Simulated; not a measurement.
# MgI₂: conductivity and thermopower by direction

MgI₂, trigonal, space group P3̄m1 (No. 164), with a = 4.140 Å and c = 6.880 Å. The plot compares the c axis with directions perpendicular to it, at 300 K. Bands from the unnamed code (PBE and spin–orbit coupling, 18 × 18 × 8 k-points) were interpolated to a fine mesh. The curves assume rigid bands and one relaxation time τ for all carriers. The cell is the measured one.

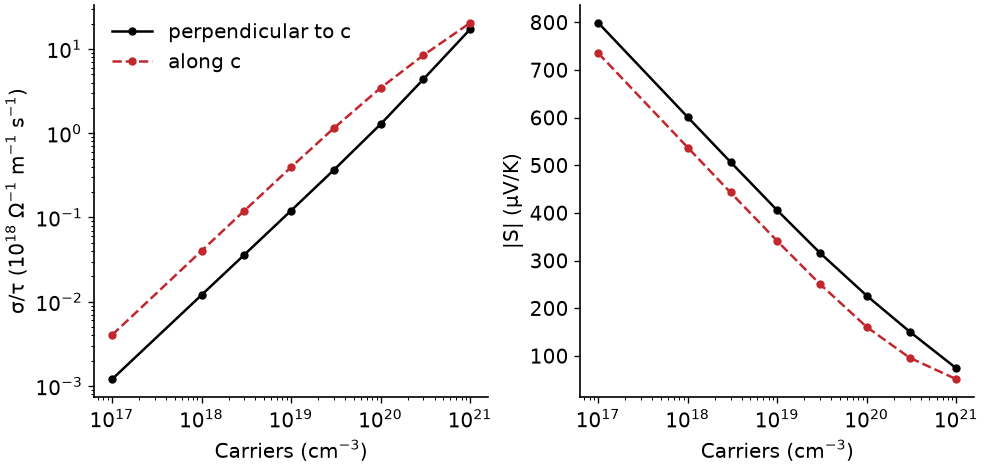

At 10²⁰ holes per cm³ σ/τ is 2.7 times as large along c as perpendicular to it, while |S| differs by 66 µV/K (226 perpendicular to c, 161 along it). The ratio is that of σ/τ; a relaxation time that depends on direction would change it.

Unless a measurement is named, the values are calculated.

Measured cost of this study's runs, whether or not they are used above (unnamed code, PBE, spin-orbit, MgI2, 3 atoms, k-mesh 6×6×4, cutoff 420 eV), all on 2 threads of AMD EPYC 9R45 (Zen 5), shared host:

| run | dense mesh | runs | wall time |
| --- | --- | --- | --- |
| SCF | – | 1 | 4.6 s |
| SCF, dense-mesh levels and bands, from a saved state | 18×18×8 | 1 | 66 s |
| SCF and states at listed k-points, from a saved state | – | 3 | 7.8 to 47 s each |
